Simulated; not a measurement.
# SiSbH5: single points with varied inputs, part 2 of 2

Gaussian basis; the settings change from run to run.

### 9 wB97/def2-TZVPP

This run has coordinates scaled by 1.05.

Contents of in.yaml:

```yaml
crystal:
  periodic: [false, false, false]
  atoms:
    - {symbol: Si, position_ang: [-0.680489, -0.566280, -0.469436]}
    - {symbol: Sb, position_ang: [1.235510, 0.144705, 1.299249]}
    - {symbol: H, position_ang: [-1.976966, -0.933919, 0.319062]}
    - {symbol: H, position_ang: [-0.197129, -1.830548, -1.247704]}
    - {symbol: H, position_ang: [-1.009520, 0.565524, -1.490857]}
    - {symbol: H, position_ang: [0.445424, 1.733538, 1.562935]}
    - {symbol: H, position_ang: [2.247536, 0.815582, -0.021340]}
basis:
  gaussian: {orbitals: def2-TZVPP}
hamiltonian: {xc: {name: wB97}}
output: {forces: true}
```

Launch:

```bash
dft run in.yaml --threads 2 --pin off --events-out ev --progress --plain --max-ram 32768MiB --backend cpu
```

The program printed:

```text
Functional definition: wB97
  name "wB97"
  cite "Chai & Head-Gordon, J. Chem. Phys. 128, 084106 (2008) doi:10.1063/1.2834918"
  cite "Becke, J. Chem. Phys. 107, 8554 (1997) doi:10.1063/1.475007"
  parameter omega = 0.4/bohr
  parameter cx1 = 1.13116
  parameter cx2 = -2.74915
  parameter cx3 = 12.0900
  parameter cx4 = -5.71642
  parameter css1 = -2.55352
  parameter css2 = 11.8926
  parameter css3 = -26.9452
  parameter css4 = 17.0927
  parameter cos1 = 3.99051
  parameter cos2 = -17.0066
  parameter cos3 = 1.07292
  parameter cos4 = 8.88211
  # The coefficients of nought are those of the uniform gas.
  exchange = spin_sum(e_x_unif_sr(omega)*poly(b97_u_x, 1, cx1, cx2, cx3, cx4)) + exact_x_lr(omega)
  correlation = spin_sum(e_c_pw_same_spin*poly(b97_u_same, 1, css1, css2, css3, css4))
      + integral(e_c_pw_opposite_spin*poly(b97_u_opposite, 1, cos1, cos2, cos3, cos4))
966 factors; their error is unknown
343 factors; integrals over basis functions are off by at most 2.9e-5 eV
mean field evaluation 1: about -14496.7436 eV, gradient 8.8e0 eV
mean field evaluation 2: about -14497.1270 eV, gradient 3.1e0 eV
mean field evaluation 4: about -14497.1733 eV, gradient 2.4e-1 eV
mean field evaluation 8: about -14497.1364 eV, gradient 3.7e-1 eV
mean field evaluation 16: about -14497.1366 eV, gradient 5.6e-5 eV
mean field -14497.13663983 eV, -532.7599450016 hartree, gradient 6.0e-5 eV, S^2 0.000000; 0 other end points of the search recorded, 0 dependent functions left out
the calculation of the forces begins
reference -14497.13662769 eV, -532.7599445555 hartree; 21, 21 occupied and 141, 141 virtual orbitals, 966 factors
Total energy: -14497.13662769 eV, -532.7599445555 hartree
Atom 0 at    -0.680489    -0.566280    -0.469436 Å, force    -0.156612    -0.136349    -0.100220 eV/Å
Atom 1 at     1.235510     0.144705     1.299249 Å, force    -0.630780     1.218831    -1.424425 eV/Å
Atom 2 at    -1.976966    -0.933919     0.319062 Å, force     1.036940     0.295873    -0.642162 eV/Å
Atom 3 at    -0.197129    -1.830548    -1.247704 Å, force    -0.395888     1.017333     0.618998 eV/Å
Atom 4 at    -1.009520     0.565524    -1.490857 Å, force     0.283844    -0.913114     0.844792 eV/Å
Atom 5 at     0.445424     1.733538     1.562935 Å, force     0.515818    -1.039169    -0.162422 eV/Å
Atom 6 at     2.247536     0.815582    -0.021340 Å, force    -0.653322    -0.443404     0.865439 eV/Å
Dipole moment:     0.021293    -0.068029     0.063844 e Å
```

It took 6.5 s on 2 threads, shared host.

Largest force 1.978 eV/Å, dipole 0.46 D.

### 10 B97M-V/def2-SVPD

Set apart from the defaults: a grid of angular degree 11, finite nuclei, high accuracy, the search for lower states set to off.

Contents of in.yaml:

```yaml
crystal:
  periodic: [false, false, false]
  atoms:
    - {symbol: Si, position_ang: [-0.648085, -0.539314, -0.447082]}
    - {symbol: Sb, position_ang: [1.176677, 0.137814, 1.237380]}
    - {symbol: H, position_ang: [-1.882825, -0.889447, 0.303868]}
    - {symbol: H, position_ang: [-0.187742, -1.743379, -1.188290]}
    - {symbol: H, position_ang: [-0.961448, 0.538594, -1.419863]}
    - {symbol: H, position_ang: [0.424213, 1.650988, 1.488510]}
    - {symbol: H, position_ang: [2.140511, 0.776745, -0.020324]}
basis:
  gaussian: {orbitals: def2-SVPD, final_grid: {core_spheres: 5, valence_spheres: 4, degree: 11}, nuclear_model: gaussian}
hamiltonian: {xc: {name: B97M-V}}
accuracy: high
scf: {lower_state_search: off}
```

Launched as before.

The program printed:

```text
Functional definition: B97M-V
  name "B97M-V"
  cite "Mardirossian & Head-Gordon, J. Chem. Phys. 142, 074111 (2015) doi:10.1063/1.4907719"
  cite "Becke, J. Chem. Phys. 107, 8554 (1997) doi:10.1063/1.475007"
  cite "Vydrov & Van Voorhis, J. Chem. Phys. 133, 244103 (2010) doi:10.1063/1.3521275"
  # Of w^i u^j: cxij and so on, Table III.
  parameter cx00 = 1.000
  parameter cx01 = 1.308
  parameter cx02 = 1.901
  parameter cx10 = 0.416
  parameter cx11 = 3.070
  parameter css00 = 1.000
  parameter css02 = -1.855
  parameter css10 = -5.668
  parameter css32 = -20.497
  parameter css42 = -20.364
  parameter cos00 = 1.000
  parameter cos01 = 1.573
  parameter cos03 = -6.298
  parameter cos10 = 2.535
  parameter cos32 = -6.427
  parameter b = 6.0
  parameter c = 0.01
  gx(w, u) = cx00 + cx01*u + cx02*u^2 + (cx10 + cx11*u)*w
  gss(w, u) = css00 + css02*u^2 + css10*w + (css32*w^3 + css42*w^4)*u^2
  gos(w, u) = cos00 + cos01*u + cos03*u^3 + cos10*w + cos32*w^3*u^2
  exchange = spin_sum(e_x_unif_s*gx(b97_w, b97_u_x))
  correlation = spin_sum(e_c_pw_mod_same_spin*gss(b97_w, b97_u_same))
      + integral(e_c_pw_mod_opposite_spin*gos(b97_w_opposite, b97_u_opposite)) + vv10(b, c)
these checks for a lower state are left out or cut short: stability, starts, cluster_reference, orbital_swaps, neighbouring_geometries, increment
2093 factors; integrals over basis functions are off by at most 4.0e-9 eV
mean field evaluation 1: about -14490.9186 eV, gradient 1.2e1 eV
mean field evaluation 2: about -14491.0121 eV, gradient 1.1e1 eV
mean field evaluation 4: about -14491.6083 eV, gradient 4.1e-1 eV
mean field evaluation 8: about -14491.6205 eV, gradient 7.1e-2 eV
mean field evaluation 16: about -14491.6205 eV, gradient 2.5e-5 eV
mean field -14491.62050210 eV, -532.5572306790 hartree, gradient 1.8e-8 eV, S^2 0.000000; 0 other end points of the search recorded, 0 dependent functions left out
reference -14491.62051464 eV, -532.5572311399 hartree; 21, 21 occupied and 75, 75 virtual orbitals, 2093 factors
Total energy: -14491.62051464 eV, -532.5572311399 hartree
Checks for a lower state left out: stability, starts, cluster_reference, orbital_swaps, neighbouring_geometries, increment
```

Run time: 8 s. Hardware: 2 threads, shared host.

### 11 All runs side by side

```
                level  charge  multiplicity  geometry  functions  energy (eV)   time
   wB97M-V/def2-TZVPD       0             1   relaxed        144   -14494.488  5.5 s
rPW86-PBE/def2-mTZVPP       0             1   relaxed         88   -14511.533  2.1 s
       wB97M-V/STO-3G       1             2    shaken         41  -178027.694  5.5 s
     wB97M-V/def2-SVP       0             1   relaxed         69   -14491.365   20 s
   B3LYP5/def2-mTZVPP       0             1    shaken         88   -14494.512  3.4 s
 wB97M-V/x2c-TZVPPall       0             1   relaxed        172  -184316.888   13 s
          wB97/STO-3G       0             1   relaxed         41  -178042.242  1.9 s
      wB97/def2-TZVPP       0             1    scaled        162   -14497.137  6.5 s
     B97M-V/def2-SVPD       0             1   relaxed         96   -14491.621    8 s
```

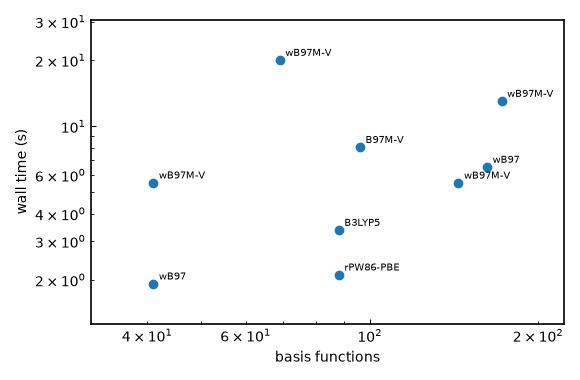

Wall time against the number of basis functions (shared host).

### 12 Results

What follows sums up all 2 parts.

| quantity | value |
| --- | --- |
| runs | 9 |
| quickest | wB97/STO-3G, 1.9 s |
| slowest | wB97M-V/def2-SVP, 20 s |
| spread of total energies, same state and geometry | 169825.5 eV |
| dipole, same state and geometry | 0.19 to 0.21 D |

What this shows: wB97M-V/def2-SVP took 10 times as long as wB97/STO-3G. The jobs differ in tasks and options as well as level. The totals spread over 169826 eV; they can't be compared across methods or bases. Some of these runs are scalar-relativistic and others not, which shifts the totals of all-electron atoms past neon by eV; core potentials, where a basis has them, take the core out of the total altogether. At the PBE0-D4/def2-TZVP geometry and in the same state, runs without warnings or point charges leave forces up to 0.25 eV/Å (wB97M-V/def2-TZVPD), against 3.2 eV/Å where the atoms were moved.
